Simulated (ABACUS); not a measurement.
## Band-structure run of CrSBr (part 1 of 3)

CrSBr (6 atoms in the cell), computed with Kohn-Sham DFT of a periodic cell, PBEsol, SSSP 1.3 efficiency PBE, spin-polarised (ABACUS 3.10.1).

The structure derives from a Materials Project entry.

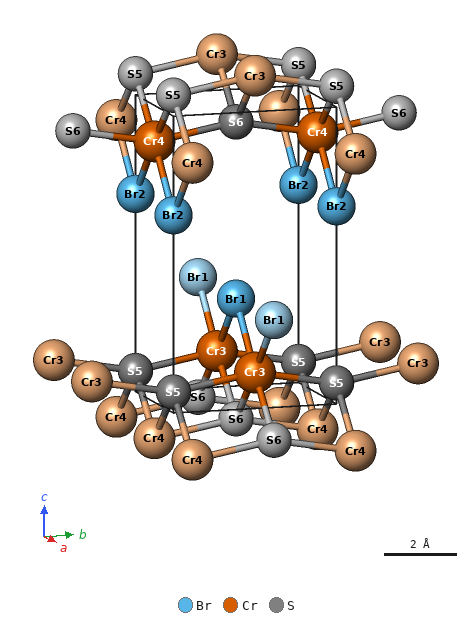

Fig. 1: The structure (ball-and-stick view of the cell of the calculation, seen slightly off an axis; neighbours outside the cell are drawn fainter; atoms are numbered from 1 in the order of the input). An atom can appear more than once, as a periodic image.

## Input file
```
INPUT_PARAMETERS
suffix              CrSBr
calculation         scf
basis_type          pw
pseudo_dir          ./
symmetry            1
dft_functional      pbesol
ecutwfc             55
pseudo_rcut         10
nspin               2
nbands              42
ks_solver           dav
smearing_method     fd
smearing_sigma      0.00367493
scf_thr             1e-08
scf_nmax            100
mixing_type         broyden
mixing_beta         0.4
cal_force           1
cal_stress          1
ecutrho             440
out_chg             1
out_pot             2
out_elf             0
kpar                4
```

## File STRU
```
ATOMIC_SPECIES
Br 79.9040 br_pbe_v1.4.uspp.F.UPF
Cr 51.9961 cr_pbe_v1.5.uspp.F.UPF
S 32.0600 s_pbe_v1.4.uspp.F.UPF

LATTICE_CONSTANT
6.6904924608

LATTICE_VECTORS
1.0000000000 0.0000000000 0.0000000000
0.0000000000 1.3431805570 0.0000000000
0.0000000000 0.0000000000 2.3708929070

ATOMIC_POSITIONS
Cartesian

Br
0.0
2
0.5000000000 0.6715902785 0.7919781404 1 1 1 mag 0
0.0000000000 0.0000000000 1.5789147667 1 1 1 mag 0

Cr
0.0
2
0.0000000000 0.6715902785 0.2874864129 1 1 1 mag 3
0.5000000000 0.0000000000 2.0834064942 1 1 1 mag 3

S
0.0
2
0.0000000000 0.0000000000 0.1671445596 1 1 1 mag 0
0.5000000000 0.6715902785 2.2037483475 1 1 1 mag 0
```

## File KPT
```
K_POINTS
0
Gamma
6 5 2 0 0 0
```

Run on 4 threads of Intel Xeon @ 2.90GHz (Ice Lake), 32 GiB of memory available, shared host.

Run as:
```bash
OMP_NUM_THREADS=1 mpirun -np 4 abacus > log
```

## Log
```
ABACUS v3.10.1

               Atomic-orbital Based Ab-initio Computation at UStc

 ------------------------------------------------------------------------------------

 READING GENERAL INFORMATION
                           global_out_dir = OUT.CrSBr/
                           global_in_card = INPUT
                               pseudo_dir = ./
                              orbital_dir =
                                    DSIZE = 4
                                    GSIZE = 1

 READING UNITCELL INFORMATION
                                    ntype = 3
                  lattice constant (Bohr) = 6.69049
              lattice constant (Angstrom) = 3.54045

 READING ATOM TYPE 1
                               atom label = Br
                      L=0, number of zeta = 1
                      L=1, number of zeta = 1
                      L=2, number of zeta = 1
             number of atom for this type = 2
               magnetization of element 1 = 0

 READING ATOM TYPE 2
                               atom label = Cr
                      L=0, number of zeta = 1
                      L=1, number of zeta = 1
                      L=2, number of zeta = 1
             number of atom for this type = 2
               magnetization of element 2 = 3

 READING ATOM TYPE 3
                               atom label = S
                      L=0, number of zeta = 1
                      L=1, number of zeta = 1
                      L=2, number of zeta = 1
             number of atom for this type = 2
               magnetization of element 3 = 0

                        TOTAL ATOM NUMBER = 6
CARTESIAN COORDINATES ( UNIT =       6.690492460800 Bohr ).
    atom                   x                   y                   z     mag                  vx                  vy                  vz
tauc_Br1            0.5000000000        0.6715902785        0.7919781404  0.0000        0.0000000000        0.0000000000        0.0000000000
tauc_Br2            0.0000000000        0.0000000000        1.5789147667  0.0000        0.0000000000        0.0000000000        0.0000000000
tauc_Cr1            0.0000000000        0.6715902785        0.2874864129  3.0000        0.0000000000        0.0000000000        0.0000000000
tauc_Cr2            0.5000000000        0.0000000000        2.0834064942  3.0000        0.0000000000        0.0000000000        0.0000000000
tauc_S1            0.0000000000        0.0000000000        0.1671445596  0.0000        0.0000000000        0.0000000000        0.0000000000
tauc_S2            0.5000000000        0.6715902785        2.2037483475  0.0000        0.0000000000        0.0000000000        0.0000000000

                          Volume (Bohr^3) = 953.719
                             Volume (A^3) = 141.326

 Lattice vectors: (Cartesian coordinate: in unit of a_0)
                   +1                  +0                  +0
                   +0            +1.34318                  +0
                   +0                  +0            +2.37089
 Reciprocal vectors: (Cartesian coordinate: in unit of 2 pi/a_0)
                   +1                  -0                  +0
                   -0           +0.744502                  -0
                   +0                  -0           +0.421782
 The esolver type has been set to : ksdft_pw

                PAO radial cut off (Bohr) = 10

 Read in pseudopotential file is br_pbe_v1.4.uspp.F.UPF
                     pseudopotential type = US
          exchange-correlation functional = PBE
                 nonlocal core correction = 1
                        valence electrons = 7
                                     lmax = 2
                           number of zeta = 2
                     number of projectors = 6
                           L of projector = 0
                           L of projector = 0
                           L of projector = 1
                           L of projector = 1
                           L of projector = 2
                           L of projector = 2
 XC functional updated to : pbesol
          exchange-correlation functional = PBESOL
                PAO radial cut off (Bohr) = 10

 Read in pseudopotential file is cr_pbe_v1.5.uspp.F.UPF
                     pseudopotential type = US
          exchange-correlation functional = PBE
                 nonlocal core correction = 1
                        valence electrons = 14
                                     lmax = 2
                           number of zeta = 4
                     number of projectors = 6
                           L of projector = 0
                           L of projector = 0
                           L of projector = 1
                           L of projector = 1
                           L of projector = 2
                           L of projector = 2
 XC functional updated to : pbesol
          exchange-correlation functional = PBESOL
                PAO radial cut off (Bohr) = 10

 Read in pseudopotential file is s_pbe_v1.4.uspp.F.UPF
                     pseudopotential type = US
          exchange-correlation functional = PBE
                 nonlocal core correction = 1
                        valence electrons = 6
                                     lmax = 2
                           number of zeta = 2
                     number of projectors = 6
                           L of projector = 0
                           L of projector = 0
                           L of projector = 1
                           L of projector = 1
                           L of projector = 2
                           L of projector = 2
 XC functional updated to : pbesol
          exchange-correlation functional = PBESOL
     initial pseudo atomic orbital number = 36
 The readin total magnetization is 6

 SETUP THE ELECTRONS NUMBER
            electron number of element Br = 7
      total electron number of element Br = 14
            electron number of element Cr = 14
      total electron number of element Cr = 28
             electron number of element S = 6
       total electron number of element S = 12
            AUTOSET number of electrons:  = 54
                           occupied bands = 27
                                   NBANDS = 42
                                   NLOCAL = 54

%%%%%%%%%%%%%%%%%%%%%%%%%%%%%%%%%%%%%%%%%%%%%%%%%%%%%%%%%%%%%%%%%%%%%%%%%%%%%%%%%%%%%%%%%%%%%%%%%%%%%%%%%%
 Warning: the number of valence electrons in pseudopotential > 6 for Cr: [Ar] 3d5 4s1
 Pseudopotentials with additional electrons can yield (more) accurate outcomes, but may be less efficient.
 If you're confident that your chosen pseudopotential is appropriate, you can safely ignore this warning.
%%%%%%%%%%%%%%%%%%%%%%%%%%%%%%%%%%%%%%%%%%%%%%%%%%%%%%%%%%%%%%%%%%%%%%%%%%%%%%%%%%%%%%%%%%%%%%%%%%%%%%%%%%

 SETUP THE PLANE WAVE BASIS
 energy cutoff for charge/potential (unit:Ry) = 220
            fft grid for charge/potential = [ 32, 45, 75 ]
                        fft grid division = [ 1, 1, 1 ]
        big fft grid for charge/potential = [ 45, 64, 108 ]
                                     nbxx = 311040
                                     nrxx = 108000

 SETUP PLANE WAVES FOR CHARGE/POTENTIAL
                    number of plane waves = 52551
                         number of sticks = 1057

 PARALLEL PW FOR CHARGE/POTENTIAL
     PROC   COLUMNS(POT)             PW
        1           1057          52551
 --------------- sum -------------------
        1           1057          52551
                            number of |g| = 7264
                                  max |g| = 249.434
                                  min |g| = 0

 energy cutoff for dense charge/potential (unit:Ry) = 440
      fft grid for dense charge/potential = [ 45, 64, 108 ]
                                     nrxx = 311040

 SETUP PLANE WAVES FOR dense CHARGE/POTENTIAL
                    number of plane waves = 148621
                         number of sticks = 2109

 PARALLEL PW FOR dense CHARGE/POTENTIAL
     PROC   COLUMNS(POT)             PW
        1           2109         148621
 --------------- sum -------------------
        1           2109         148621
                            number of |g| = 19956
                                  max |g| = 498.887
                                  min |g| = 0

----------- Double Check Mixing Parameters Begin ------------
mixing_type: broyden
mixing_beta: 0.4
mixing_gg0: 1
mixing_gg0_min: 0.1
mixing_beta_mag: 1.6
mixing_gg0_mag: 0
mixing_ndim: 8
----------- Double Check Mixing Parameters End ------------

 LATTICE VECTORS: (CARTESIAN COORDINATE: IN UNIT OF A0)
                   +1                  +0                  +0
                   +0            +1.34318                  +0
                   +0                  +0            +2.37089
                       right hand lattice = 1
                                   NORM_A = 1
                                   NORM_B = 1.34318
                                   NORM_C = 2.37089
                           ALPHA (DEGREE) = 90
                           BETA  (DEGREE) = 90
                           GAMMA (DEGREE) = 90

 The lattice vectors have been changed (STRU_SIMPLE.cif)

(for optimal symmetric configuration:)
                             BRAVAIS TYPE = 8
                     BRAVAIS LATTICE NAME = 08. Orthorhombic P(simple)
                                    ibrav = 8
                                    IBRAV = 8
                                  BRAVAIS = SIMPLE ORTHORHOMBIC CELL
                       LATTICE CONSTANT A = 1
                                B/A RATIO = 1.34318
                                C/A RATIO = 2.37089
Original cell was already a primitive cell.
                        ROTATION MATRICES = 8
              PURE POINT GROUP OPERATIONS = 4
                   SPACE GROUP OPERATIONS = 8
                                       C2 = 1
                                       C3 = 0
                                       C4 = 0
                                       C6 = 0
                                       S1 = 2
                                       S3 = 0
                                       S4 = 0
                                       S6 = 0
                              POINT GROUP = C_2v
                                       C2 = 3
                                       C3 = 0
                                       C4 = 0
                                       C6 = 0
                                       S1 = 3
                                       S3 = 0
                                       S4 = 0
                                       S6 = 0
               POINT GROUP IN SPACE GROUP = D_2h

 SETUP K-POINTS
                                    nspin = 2
                   Input type of k points = Monkhorst-Pack(Gamma)
                                   nkstot = 60
                       right hand lattice = 1
(for reciprocal lattice: )
                             BRAVAIS TYPE = 8
                     BRAVAIS LATTICE NAME = 08. Orthorhombic P(simple)
                                    ibrav = 8
                       right hand lattice = 1
(for k-lattice: )
                             BRAVAIS TYPE = 8
                     BRAVAIS LATTICE NAME = 08. Orthorhombic P(simple)
                                    ibrav = 8
                       right hand lattice = 1
                        ROTATION MATRICES = 8
                               nkstot_ibz = 24
K-POINTS REDUCTION ACCORDING TO SYMMETRY
     IBZ    DIRECT_X    DIRECT_Y    DIRECT_Z  WEIGHT  ibz2bz
       1  0.00000000  0.00000000  0.00000000  0.0167       0
       2  0.16666667  0.00000000  0.00000000  0.0333       1
       3  0.33333333  0.00000000  0.00000000  0.0333       2
       4  0.50000000  0.00000000  0.00000000  0.0167       3
       5  0.00000000  0.20000000  0.00000000  0.0333       6
       6  0.16666667  0.20000000  0.00000000  0.0667       7
       7  0.33333333  0.20000000  0.00000000  0.0667       8
       8  0.50000000  0.20000000  0.00000000  0.0333       9
       9  0.00000000  0.40000000  0.00000000  0.0333      12
      10  0.16666667  0.40000000  0.00000000  0.0667      13
      11  0.33333333  0.40000000  0.00000000  0.0667      14
      12  0.50000000  0.40000000  0.00000000  0.0333      15
      13  0.00000000  0.00000000  0.50000000  0.0167      30
      14  0.16666667  0.00000000  0.50000000  0.0333      31
      15  0.33333333  0.00000000  0.50000000  0.0333      32
      16  0.50000000  0.00000000  0.50000000  0.0167      33
      17  0.00000000  0.20000000  0.50000000  0.0333      36
      18  0.16666667  0.20000000  0.50000000  0.0667      37
      19  0.33333333  0.20000000  0.50000000  0.0667      38
      20  0.50000000  0.20000000  0.50000000  0.0333      39
      21  0.00000000  0.40000000  0.50000000  0.0333      42
      22  0.16666667  0.40000000  0.50000000  0.0667      43
      23  0.33333333  0.40000000  0.50000000  0.0667      44
      24  0.50000000  0.40000000  0.50000000  0.0333      45

                               nkstot now = 24
[... K-POINTS DIRECT COORDINATES: 24 rows ...]

           k-point number in this process = 6
       minimum distributed K point number = 6
[... stars of the k points ...]
                             nks(nspin=2) = 12
                          nkstot(nspin=2) = 48

[... K-POINTS CARTESIAN COORDINATES: 12 rows ...]
```
